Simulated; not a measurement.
# LiVGeO5: where the electrons are, part 2 of 2

For LiVGeO5 at its listed geometry, this session asks how the density differs from that of free atoms, which states sit where, how the functional moves the density and where a hole goes.

DFT LDA, scalar-relativistic, plane waves, PAW. The steps go on from the part before.

### 5 The same cell with r2SCAN

input.yaml reads:

```yaml
crystal:
  lattice:
    - [4.571484, -4.664005, 0.0]
    - [4.571484, 4.664005, 0.0]
    - [0.0, 0.0, 4.644827]
  atoms:
    - { symbol: Li, position: [0.5, 0.0, 0.0] }
    - { symbol: Li, position: [0.0, 0.5, 0.0] }
    - { symbol: V, position: [0.75, 0.25, 0.614546] }
    - { symbol: V, position: [0.25, 0.75, 0.385454] }
    - { symbol: Ge, position: [0.25, 0.25, 0.5] }
    - { symbol: Ge, position: [0.75, 0.75, 0.5] }
    - { symbol: O, position: [0.257218, 0.031478, 0.273958] }
    - { symbol: O, position: [0.75, 0.25, 0.263353] }
    - { symbol: O, position: [0.468522, 0.242782, 0.726042] }
    - { symbol: O, position: [0.031478, 0.257218, 0.726042] }
    - { symbol: O, position: [0.242782, 0.468522, 0.273958] }
    - { symbol: O, position: [0.757218, 0.531478, 0.726042] }
    - { symbol: O, position: [0.968522, 0.742782, 0.273958] }
    - { symbol: O, position: [0.531478, 0.757218, 0.273958] }
    - { symbol: O, position: [0.25, 0.75, 0.736647] }
    - { symbol: O, position: [0.742782, 0.968522, 0.726042] }
basis:
  ecutwfc: 500
  fft_grid_basis: typed
kpoints:
  mp_grid: { grid: [4, 4, 6] }
hamiltonian:
  xc: r2scan
  pseudopotentials: { kind: paw }
scf:
  occupations: { method: gaussian, width: 0.05 }
output:
  forces: true
  stress: true
  eigenvalues: true
  bader: true
  write_density: true
  volumetric_format: npy
```

The run is started by

```sh
> dft run input.yaml --threads 4 --pin off --max-ram 8192MiB --backend cpu --events-out ev --progress --plain --runs-dir out
```

What it wrote:

```text
Warning: RAYON_NUM_THREADS=4 ignored (pool sized by the plan → 4); use --threads N
Engine: dft, aarch64-unknown-linux-gnu
Pseudopotentials: kind: paw
Pseudopotential: Li, paw, valence charge 3, recommended cutoff 500 eV (meta_gga), Li.paw
Pseudopotential: V, paw, valence charge 13, recommended cutoff 500 eV (meta_gga), V.paw
Pseudopotential: Ge, paw, valence charge 14, recommended cutoff 500 eV (meta_gga), Ge.paw
Pseudopotential: O, paw, valence charge 6, recommended cutoff 500 eV (meta_gga), O.paw
Functional definition: r2SCAN
  parameter k0 = 0.174
  parameter k1 = 0.065
  parameter a1 = 4.9479
  exchange = r2scan_x(k0 = k0, k1 = k1, a1 = a1)
  correlation = r2scan_c
Crystal: 16 atoms, lattice volume = 198.069 Å³
Basis set: ecut = 500 eV, 5033 PW (Γ), exchange–correlation on 192×192×144 points (64 copies of the dense FFT grid, shifted against one another)
Bands: 76, of which v1, the nominal top of the filled ones, is band 60 counted from 1 (59 counted from 0)
Symmetry: 8 space group operations
Space group: Cmme (ITA 67), of the structure as read, at distance tolerance 5.8e-5 Å
k-points: 28 of 96
Non-local potential: Li, projectors of the file, l = 0: 3, l = 1: 2, l = 2: 1
Non-local potential: V, projectors of the file, l = 0: 3, l = 1: 2, l = 2: 3, l = 3: 1
Non-local potential: Ge, projectors of the file, l = 0: 2, l = 1: 2, l = 2: 3, l = 3: 1
Non-local potential: O, projectors of the file, l = 0: 2, l = 1: 2, l = 2: 1
PAW form: soft (Blöchl's): semilocal exchange-correlation on the pseudo side does not see the compensation charge
PAW frozen core: V, regenerated for the run's functional (the file was generated under x = pbe(κ = 0.804, μ = 0.2195149727645171), c = pbe(β = 0.06672455060314922))
PAW frozen core: Ge, regenerated for the run's functional (the file was generated under x = pbe(κ = 0.804, μ = 0.2195149727645171), c = pbe(β = 0.06672455060314922))
PAW frozen core: O, regenerated for the run's functional (the file was generated under x = pbe(κ = 0.804, μ = 0.2195149727645171), c = pbe(β = 0.06672455060314922))
PAW one-centre angular grid: Li, 302 points (default); XC on 327 of its mesh's 2665 points in the sphere
PAW one-centre angular grid: V, 590 points (default); XC on 160 Gauss nodes
PAW one-centre angular grid: Ge, 590 points (default); XC on 160 Gauss nodes
PAW one-centre angular grid: O, 302 points (default); XC on 160 Gauss nodes
Initial density: superposition of atomic densities (neutral atoms: chi_scale 0, normalization atom), corrected by the library's trained network
Initial wavefunctions: pseudopotential atomic-orbital guess
Functional: x = r2scan, c = r2scan; τ floored in thin density (d = 2e-4 eV/Å³)
SCF iter   1: F=—  HF=-20544.735109 eV  |F-HF|=—  |Δ(HF+E_count)|=         —  Δρ=2.54e-2  dr2=1.65e0  dr2_τ=8.25e-1  ethr=1.77e-3  ⟨swp⟩=5.9  Hψ=7958  notcnv=0  defer=45
preconditioner: auto → Resta (q_TF=auto, 2.510 Å⁻¹)  ε∞=3.8  [insulator: Δε(μ)=2.473 eV  Ē_g=15.826 eV  σ=0.050 eV  W_gap=1.00  n_scr=46 (ndim 8)  ℏωp=26.4 eV  f_vac=0.123  D(μ)=0.00/eV (n_scr^D=0)  ε∞_Penn≈3.8]
SCF iter   2: F=—  HF=-20545.050790 eV  |F-HF|=—  |Δ(HF+E_count)|=   3.16e-1  Δρ=3.42e-2  dr2=2.60e0  dr2_τ=1.91e-1  ethr=1.37e-3  ⟨swp⟩=3.0  Hψ=4346  notcnv=0  defer=278
SCF iter   3: F=—  HF=-20544.776400 eV  |F-HF|=—  |Δ(HF+E_count)|=   2.74e-1  Δρ=6.05e-3  dr2=3.90e-2  dr2_τ=3.91e-3  ethr=1.37e-3  ⟨swp⟩=2.0  Hψ=2770  notcnv=0  defer=278
SCF iter   4: F=—  HF=-20544.774500 eV  |F-HF|=—  |Δ(HF+E_count)|=   1.90e-3  Δρ=3.21e-3  dr2=1.48e-2  dr2_τ=1.40e-3  ethr=3.25e-5  ⟨swp⟩=2.0  Hψ=2823  notcnv=0  defer=82
automatic band count: iteration 4 solves 69 bands in place of 76: the levels show a gap, and the empty bands left out lie too high to hold charge; the band table lists the bands solved (type scf.n_extra_bands for more)
SCF iter   5: F=—  HF=-20544.773926 eV  |F-HF|=—  |Δ(HF+E_count)|=   5.75e-4  Δρ=2.69e-4  dr2=1.35e-4  dr2_τ=1.27e-5  ethr=1.23e-5  ⟨swp⟩=2.0  Hψ=2741  notcnv=0  defer=82
SCF iter   6: F=—  HF=-20544.773974 eV  |F-HF|=—  |Δ(HF+E_count)|=   4.82e-5  Δρ=8.48e-5  dr2=1.15e-5  dr2_τ=1.30e-6  ethr=1.13e-7  ⟨swp⟩=2.5  Hψ=3727  notcnv=0  defer=82
SCF iter   7: F=—  HF=-20544.774205 eV  |F-HF|=—  |Δ(HF+E_count)|=   2.31e-4  Δρ=4.93e-5  dr2=5.97e-6  dr2_τ=2.23e-7  ethr=9.59e-9  ⟨swp⟩=2.0  Hψ=3556  notcnv=0  defer=82
SCF iter   8: F=—  HF=-20544.774205 eV  |F-HF|=—  |Δ(HF+E_count)|=   1.90e-7  Δρ=1.36e-5  dr2=3.83e-7  dr2_τ=1.81e-8  ethr=4.98e-9  ⟨swp⟩=2.0  Hψ=2983  notcnv=0  defer=82
SCF iter   9: F=-20544.774205 eV  HF=-20544.774205 eV  |F-HF|=2.30e-9  |Δ(HF+E_count)|=   1.01e-7  Δρ=3.95e-6  dr2=4.22e-8  dr2_τ=1.77e-9  ethr=8.33e-11  ⟨swp⟩=9.8  Hψ=7163  notcnv=0
SCF 1 converged in 9 iterations: F = -20544.774205 eV  dr2 = 4.22e-8
SCF converged after 9 iterations
Free energy (F): -20544.774205 eV
Harris-Foulkes:  -20544.774205 eV  (|F-HF|=2.30e-9)
Internal energy: -20544.774205 eV  (E = F + TS)
E sigma→0 (E₀):  -20544.774205 eV
Fermi energy:    5.136004 eV
--- Per-component energies (eV) ---
  E_band       = -1459.769816
  E_kinetic    = 2686.194190
  E_local      = -13156.397752  (includes V_loc(G=0)·N_el)
  E_nonlocal   = 1155.242823
  E_hartree    = 5401.032210
  E_xc         = -1140.491171
  E_vxc        = -1586.429977  (∫ρ·V_xc dr)
  E_paw        = -7955.888631  (= ΣΔE_a)
  E_vpaw       = -1464.963715  (= ΣTr[D̂ρ^β])
  E_aug_tail   = 0.010200  (compensation charges beyond the density's cutoff)
  E_vtau       = 104.512148  (kinetic-family band-sum trace: ∫τ·v_τ [+ j·A + Jᵃ·Aᵃ] dr)
  E_ewald      = -7531.453571
  E_core_change = -3.022502  (= ΣΔE_core)
  E_smearing   = -0.000000  (= −TS)
  E_closure    = -0.000000  (closes the sum)
  Σ components = -20544.774205   (vs F -20544.774205, Δ=0.00e0)
--- Forces (eV/Å), atoms counted from 1 ---
  atom   1  Li    -0.00000000     0.00000000    -0.00000000
  atom   2  Li     0.00000000     0.00000000     0.00000000
  atom   3  V      0.00000000    -0.00000000    -1.19211369
  atom   4  V      0.00000000     0.00000000     1.19211369
  atom   5  Ge     0.00000000     0.00000000    -0.00000000
  atom   6  Ge     0.00000000    -0.00000000     0.00000000
  atom   7  O     -0.10719555    -0.14570895     0.44241299
  atom   8  O      0.00000000     0.00000000     1.72683371
  atom   9  O      0.10719555    -0.14570895    -0.44241299
  atom  10  O     -0.10719555     0.14570895    -0.44241299
  atom  11  O      0.10719555     0.14570895     0.44241299
  atom  12  O     -0.10719555    -0.14570895    -0.44241299
  atom  13  O      0.10719555    -0.14570895     0.44241299
  atom  14  O     -0.10719555     0.14570895     0.44241299
  atom  15  O      0.00000000    -0.00000000    -1.72683371
  atom  16  O      0.10719555     0.14570895    -0.44241299
  max |Σ_I F_I| component: 1.11e-16 eV/Å
--- Stress (GPa, compression-positive) ---
       -7.537667      -0.000000      -0.000000
       -0.000000      -7.970849      -0.000000
       -0.000000      -0.000000      -8.488792
  P = ⅓ Tr σ = -7.9991 GPa (-79.991 kbar)
--- Band table (eV; the first three rows and the last of 28) ---
  k-point 0: bands = ["-63.3867", "-63.3867", "-40.1749", "-40.1749", "-36.2700", "-36.2698", "-35.9972", "-35.9969", "-35.9691", "-35.9688", "-20.2124", "-20.2103", "-20.1853", "-20.1850", "-20.1848", "-20.1776", "-19.9360", "-19.9353", "-19.9029", "-19.9013", "-15.3334", "-14.8622", "-14.0672", "-13.7917", "-13.7198", "-13.6579", "-13.5227", "-13.4554", "-13.4387", "-13.3941", "-3.4828", "-2.8374", "-1.1130", "-0.7479", "-0.5841", "-0.3297", "-0.3278", "-0.0246", "0.3979", "0.5949", "0.8137", "0.9034", "0.9146", "1.1682", "1.1779", "1.2914", "1.4761", "1.5575", "1.9913", "2.0298", "2.1172", "2.3420", "2.6641", "2.7980", "2.8668", "2.9761", "3.1843", "3.2170", "3.3953", "4.1867", "6.3502", "6.3627", "7.1310", "7.1543", "7.1752", "7.3090", "7.8410", "7.9156", "8.2838"]
  k-point 1: bands = ["-63.3867", "-63.3867", "-40.1749", "-40.1749", "-36.2704", "-36.2703", "-35.9973", "-35.9968", "-35.9691", "-35.9688", "-20.2126", "-20.2107", "-20.1855", "-20.1852", "-20.1850", "-20.1778", "-19.9358", "-19.9351", "-19.9029", "-19.9012", "-15.3085", "-14.8390", "-14.0517", "-13.7867", "-13.7354", "-13.6569", "-13.5162", "-13.4666", "-13.4527", "-13.3956", "-3.5046", "-2.8452", "-1.1508", "-0.8148", "-0.6600", "-0.4463", "-0.4314", "-0.1420", "0.3995", "0.4523", "0.4906", "0.9635", "1.0445", "1.2032", "1.2068", "1.3808", "1.4721", "1.6344", "1.9679", "2.1006", "2.1929", "2.5415", "2.5589", "2.7547", "2.9186", "3.0423", "3.1018", "3.3983", "3.4320", "4.1494", "6.3342", "6.3747", "7.1424", "7.1544", "7.1797", "7.3061", "7.8837", "8.2728", "8.2993"]
  k-point 2: bands = ["-63.3867", "-63.3867", "-40.1749", "-40.1749", "-36.2713", "-36.2712", "-35.9974", "-35.9967", "-35.9690", "-35.9687", "-20.2130", "-20.2113", "-20.1858", "-20.1855", "-20.1855", "-20.1782", "-19.9354", "-19.9346", "-19.9028", "-19.9011", "-15.2560", "-14.7895", "-14.0291", "-13.7824", "-13.7549", "-13.6547", "-13.5255", "-13.5021", "-13.4473", "-13.3997", "-3.5490", "-2.8606", "-1.1977", "-0.9250", "-0.7962", "-0.6446", "-0.6098", "-0.3447", "-0.0471", "0.0902", "0.4507", "1.1746", "1.2751", "1.2819", "1.3944", "1.4506", "1.5026", "1.7113", "2.0382", "2.0977", "2.2353", "2.4509", "2.4953", "2.7884", "3.0221", "3.0667", "3.3300", "3.5152", "3.5646", "4.0617", "6.3152", "6.3843", "7.1556", "7.1667", "7.1900", "7.2984", "7.9565", "8.3362", "8.7324"]
  k-point 27: bands = ["-63.3867", "-63.3867", "-40.1749", "-40.1749", "-36.2717", "-36.2716", "-35.9976", "-35.9966", "-35.9692", "-35.9686", "-20.2192", "-20.2126", "-20.1920", "-20.1857", "-20.1771", "-20.1767", "-19.9351", "-19.9344", "-19.9023", "-19.9011", "-14.8355", "-14.7463", "-14.1297", "-13.9651", "-13.7454", "-13.7392", "-13.6032", "-13.5445", "-13.5348", "-13.4189", "-3.2607", "-2.9789", "-0.8635", "-0.8050", "-0.5737", "-0.2977", "0.1622", "0.1768", "0.1931", "0.3895", "0.4849", "0.5252", "0.6130", "0.7310", "0.8469", "0.9939", "1.1874", "1.4971", "1.8918", "2.2114", "2.2318", "2.3605", "2.6748", "2.7097", "2.7339", "3.0895", "3.1799", "3.2606", "3.6572", "3.9949", "6.1916", "6.2478", "6.6242", "6.7509", "7.0525", "7.1109", "9.1551", "9.1947", "9.3481"]
--- Bader charges: 16 sites ---
  site symbol  charge [e]  shift [e]
     0     Li      0.9153     0.0007
     1     Li      0.9153     0.0007
     2      V      2.3281     0.0072
     3      V      2.3280     0.0072
     4     Ge      2.4668     0.0238
     5     Ge      2.4668     0.0238
     6      O     -1.2155     0.0067
     7      O     -0.8481     0.0048
     8      O     -1.2155     0.0067
     9      O     -1.2155     0.0067
    10      O     -1.2155     0.0067
    11      O     -1.2155     0.0067
    12      O     -1.2155     0.0067
    13      O     -1.2155     0.0067
    14      O     -0.8481     0.0048
    15      O     -1.2155     0.0067
  estimated error of the sums over rays = 6.1e-4 e
```

It took 81 s on 4 threads of Arm Neoverse N1, shared host; peak memory 1.3 GiB.

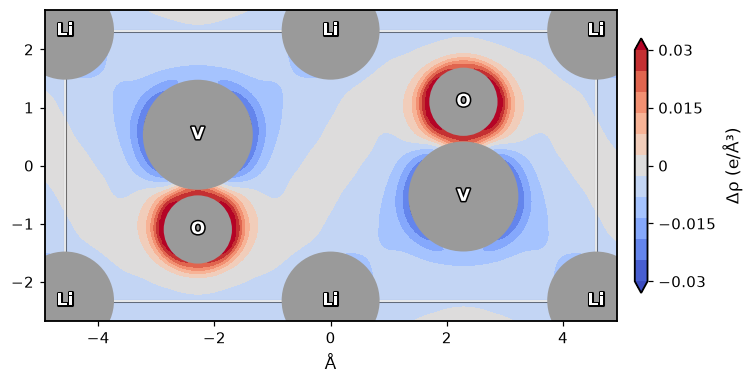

LiVGeO5: difference of two self-consistent densities at the same geometry, ρ(r2SCAN) − ρ(LDA), on the (010) plane of the conventional cell. Grey discs cover the cores, where the PAW densities can't be compared.

Both runs: unnamed code, plane waves and PAW, same cutoff and k-points.

> What differs between the two levels of theory?

- r2SCAN has more density at the edge of the O core regions (up to 0.04 e/Å³) and less at the edge of the V core regions (by 0.02 e/Å³).
- Bader charges are Li +0.90, V +2.18, Ge +2.31 and O −1.15 to −0.80 e with LDA and Li +0.92, V +2.33, Ge +2.47 and O −1.22 to −0.85 e with r2SCAN.
- The gap on the mesh is 1.53 eV with LDA and 1.90 eV with r2SCAN.

### 6 Removing 1 electron a cell

A uniform background keeps the cell neutral, and the atoms stay fixed.

input.yaml reads:

```yaml
crystal:
  lattice:
    - [4.571484, -4.664005, 0.0]
    - [4.571484, 4.664005, 0.0]
    - [0.0, 0.0, 4.644827]
  atoms:
    - { symbol: Li, position: [0.5, 0.0, 0.0] }
    - { symbol: Li, position: [0.0, 0.5, 0.0] }
    - { symbol: V, position: [0.75, 0.25, 0.614546] }
    - { symbol: V, position: [0.25, 0.75, 0.385454] }
    - { symbol: Ge, position: [0.25, 0.25, 0.5] }
    - { symbol: Ge, position: [0.75, 0.75, 0.5] }
    - { symbol: O, position: [0.257218, 0.031478, 0.273958] }
    - { symbol: O, position: [0.75, 0.25, 0.263353] }
    - { symbol: O, position: [0.468522, 0.242782, 0.726042] }
    - { symbol: O, position: [0.031478, 0.257218, 0.726042] }
    - { symbol: O, position: [0.242782, 0.468522, 0.273958] }
    - { symbol: O, position: [0.757218, 0.531478, 0.726042] }
    - { symbol: O, position: [0.968522, 0.742782, 0.273958] }
    - { symbol: O, position: [0.531478, 0.757218, 0.273958] }
    - { symbol: O, position: [0.25, 0.75, 0.736647] }
    - { symbol: O, position: [0.742782, 0.968522, 0.726042] }
total_charge: 1.0
basis:
  ecutwfc: 500
  fft_grid_basis: typed
kpoints:
  mp_grid: { grid: [4, 4, 6] }
hamiltonian:
  xc: lda
  pseudopotentials: { kind: paw }
scf:
  occupations: { method: gaussian, width: 0.05 }
output:
  forces: true
  stress: true
  eigenvalues: true
  bader: true
  write_density: true
  volumetric_format: npy
```

The run is started by

```sh
> dft run input.yaml --threads 4 --pin off --max-ram 8192MiB --backend cpu --events-out ev --progress --plain --runs-dir out
```

What it wrote, cut to the lines that bear on the results:

```text
Warning: RAYON_NUM_THREADS=4 ignored (pool sized by the plan → 4); use --threads N
[...]
[... 6 set-up lines as earlier in the session ...]
[...]
Crystal: 16 atoms, lattice volume = 198.069 Å³
Basis set: ecut = 500 eV, 5033 PW (Γ)
Bands: 76, of which v1, the nominal top of the filled ones, is band 60 counted from 1 (59 counted from 0)
[... 2 set-up lines as earlier in the session ...]
k-points: 28 of 96
[...]
  atom   7  O     -0.32116885    -0.45835186     0.48848681
  atom   8  O      0.00000000     0.00000000     2.26266641
[...]
--- Stress (GPa, compression-positive) ---
       -8.436522      -0.000000      -0.000000
       -0.000000      -8.128576      -0.000000
       -0.000000      -0.000000      -9.679287
  P = ⅓ Tr σ = -8.7481 GPa (-87.481 kbar)
--- Band table (eV; the first three rows and the last of 28) ---
[...]
--- Bader charges: 16 sites ---
  site symbol  charge [e]  shift [e]
     0     Li      0.9023     0.0009
     1     Li      0.9023     0.0009
     2      V      2.2165     0.0074
     3      V      2.2165     0.0074
     4     Ge      2.3453     0.0243
     5     Ge      2.3453     0.0243
     6      O     -1.0537     0.0069
     7      O     -0.7494     0.0051
     8      O     -1.0537     0.0069
     9      O     -1.0537     0.0069
    10      O     -1.0537     0.0069
    11      O     -1.0537     0.0069
    12      O     -1.0537     0.0069
    13      O     -1.0537     0.0069
    14      O     -0.7494     0.0051
    15      O     -1.0537     0.0069
  estimated error of the sums over rays = 5.8e-4 e
```

Wall time 76 s (4 threads of Arm Neoverse N1, shared host); peak memory 0.98 GiB.

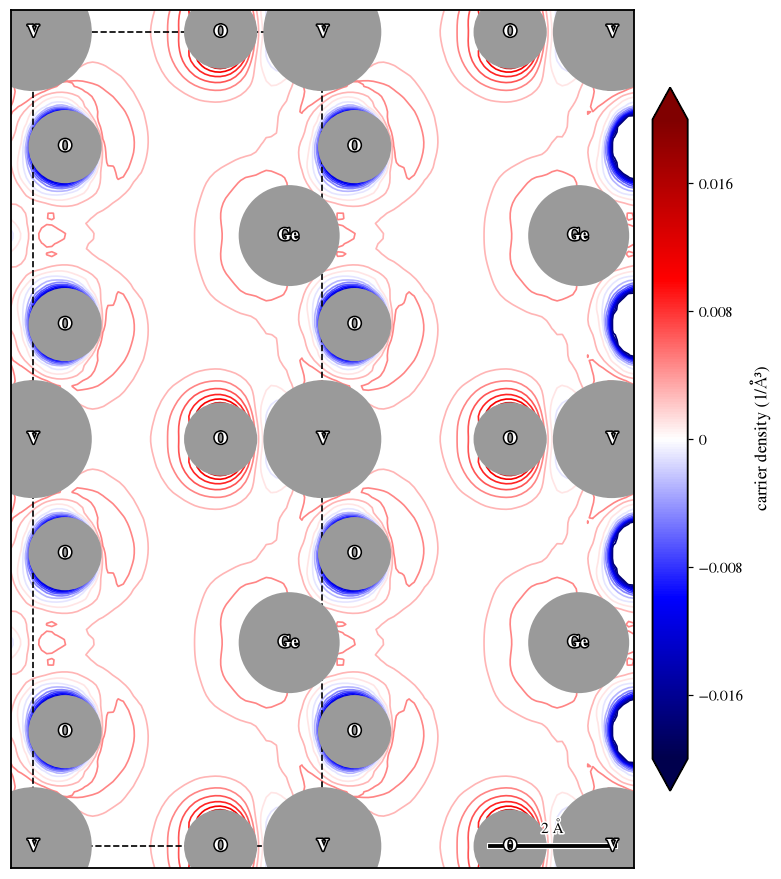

Where the hole sits when 1 electron is taken from the 16-atom cell (uniform compensating background, atoms fixed); the change of density for each carrier, counted positive where the carrier is: a map on the (110) plane of the conventional cell, with grey discs over the atomic cores.

> On which atoms does the carrier sit?

In space (atomic cells sized by Bader volumes, not orbital character) the change of density that the hole brings, screening included, divides as O about 90 %, Ge little, V little and Li little; this need not match the band edge's orbital character.
Outside the cores it is densest at the edge of the O core regions.
Screening moves a further 0.1 e the other way for each carrier.

### 7 Outcome

The summary covers parts 1 to 2.

| quantity | value |
| --- | --- |
| gap on the mesh | 1.53 eV |
| pressure | -11.3 GPa |
| Bader charges | Li +0.90, V +2.18, Ge +2.31, O -1.15 to -0.80 e |
| the top of the valence band | O 2p (over 95 %) |
| the bottom of the conduction band | V 3d (75 %) and O 2p (25 %) |
| with r2SCAN | gap 1.90 eV, -8.0 GPa, 81 s against 75 s |

In words: O–V (1.63 Å): Δρ is +0.3 e/Å³ at the midpoint. Ge–O (1.77 Å): Δρ is +0.14 e/Å³ at the midpoint. r2SCAN has more density at the edge of the O core regions (up to 0.04 e/Å³) and less at the edge of the V core regions (by 0.02 e/Å³). In space (atomic cells sized by Bader volumes, not orbital character) the change of density that the hole brings, screening included, divides as O about 90 %, Ge little, V little and Li little; this need not match the band edge's orbital character. The final runs have no spin polarisation, so no magnetic state was tried and one may lie lower.

These are semilocal Kohn-Sham gaps, which aren't the measured quantity. Such gaps usually fall short of the measured ones.
